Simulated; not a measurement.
# Run report: CH2SiTe, single-point calculation

System: CH2SiTe.
Method: RHF-CCSD(T), frozen core/def2-TZVPP.

The geometry comes from this level: PBE0-D4/def2-TZVP.

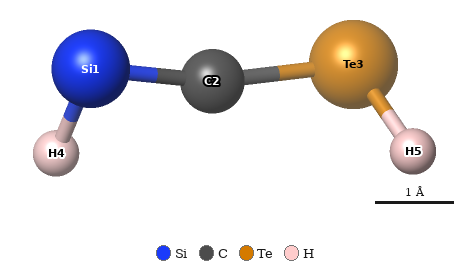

Fig. 1: The structure as given in the input (ball-and-stick view, seen on its broad side; atoms are numbered from 1 in the order of the input). Bond lengths as drawn: C–Si 1.70 Å, C–Te 1.95 Å, H–Si 1.52 Å and H–Te 1.68 Å.

The input
```yaml
crystal:
  periodic: [false, false, false]
  atoms:
    - {symbol: Si, position_ang: [-1.512523, -1.056475, -0.477356]}
    - {symbol: C, position_ang: [-0.236218, -0.148469, 0.187326]}
    - {symbol: Te, position_ang: [1.142221, 0.687602, 1.290597]}
    - {symbol: H, position_ang: [-1.873687, 0.150611, -1.329689]}
    - {symbol: H, position_ang: [2.480208, 0.366731, 0.329121]}
basis:
  gaussian: {orbitals: def2-TZVPP}
correlation: {method: ccsd_t}
```

Machine: 2 threads of Arm Neoverse V2, 23 GiB of memory available, shared host.

Run as:
```bash
dft run in.yaml --threads 2 --pin off --events-out ev --progress --plain --max-ram 4352MiB
```

What the program printed
```
Functional definition: HF
  name "HF"
  cite "Fock, Z. Phys. 61, 126 (1930) doi:10.1007/BF01340294"
  parent pbe
  exchange = exact_x
  correlation = 0
1072 factors; integrals over basis functions are off by at most 8.4e-4 eV
mean field evaluation 1: about -16183.8466 eV, gradient 2.5e1 eV
mean field evaluation 2: about -16184.0648 eV, gradient 2.5e1 eV
mean field evaluation 4: about -16186.2889 eV, gradient 4.5e0 eV
mean field evaluation 8: about -16186.4960 eV, gradient 9.8e-1 eV
mean field evaluation 16: about -16186.5165 eV, gradient 2.5e-6 eV
mean field evaluation 32: about -16174.0335 eV, gradient 2.9e1 eV
mean field evaluation 64: about -16178.7054 eV, gradient 1.0e1 eV
mean field evaluation 96: about -16177.1593 eV, gradient 3.3e-1 eV
mean field -16186.51648320 eV, -594.8435091426 hartree, gradient 2.5e-6 eV, S^2 0.000000; 2 other end points of the search recorded, 0 dependent functions left out; unrestricted orbitals would lower it
10 core orbitals not correlated: weight in the atoms' cores, before any rotation towards them, 1.000 or more for the frozen orbitals, at most 0.000 for the correlated occupied ones
reference -16186.51648320 eV, -594.8435091426 hartree; 13, 13 occupied and 128, 128 virtual orbitals, 1072 factors
second order -19.60632783 eV of doubles, -0.00000000 eV of singles
cycle   1  -18.88808389 eV  change    7.2e-1 eV  update   1.5e-1
cycle   2  -19.56564359 eV  change   -6.8e-1 eV  update   5.3e-2
cycle   3  -19.75307002 eV  change   -1.9e-1 eV  update   4.0e-2
cycle   4  -19.72089314 eV  change    3.2e-2 eV  update   1.8e-2
cycle   5  -19.72139668 eV  change   -5.0e-4 eV  update   1.0e-2
cycle   6  -19.73181860 eV  change   -1.0e-2 eV  update   4.1e-3
cycle   7  -19.72819985 eV  change    3.6e-3 eV  update   2.0e-3
cycle   8  -19.72908409 eV  change   -8.8e-4 eV  update   1.1e-3
cycle   9  -19.72978044 eV  change   -7.0e-4 eV  update   3.7e-4
cycle  10  -19.72949288 eV  change    2.9e-4 eV  update   2.0e-4
cycle  11  -19.72953441 eV  change   -4.2e-5 eV  update   6.7e-5
cycle  12  -19.72959638 eV  change   -6.2e-5 eV  update   3.6e-5
cycle  13  -19.72960120 eV  change   -4.8e-6 eV  update   1.6e-5
```

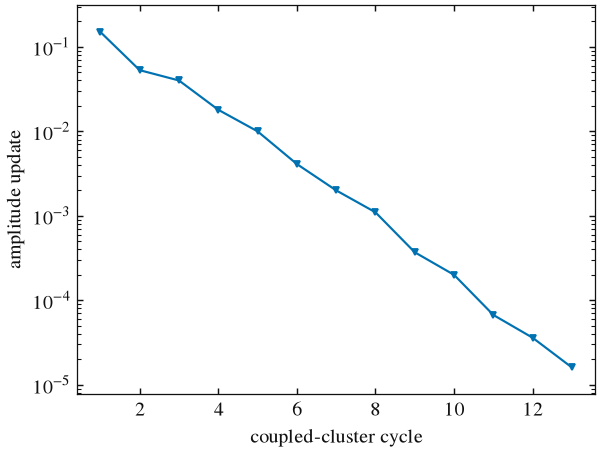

Fig. 2: Convergence of the coupled-cluster equations: amplitude update against the coupled-cluster cycle. The residual falls at every step.

```
perturbative correction -0.84714387 eV, -0.0311319631 hartree
Total energy: -16207.09322827 eV, -595.5996905765 hartree
```

Summary

- outcome: converged
- total energy: −16207.0932 eV
- mean-field energy: −16186.5165 eV
- CCSD correlation: −19.7296 eV
- (T) correction: −0.8471 eV
- T1 diagnostic: 0.032
- SCF solution under orbital rotations: stable within restricted orbitals
- wall time: 25 s (CPU time 49 s)
- peak memory: 1.1 GiB
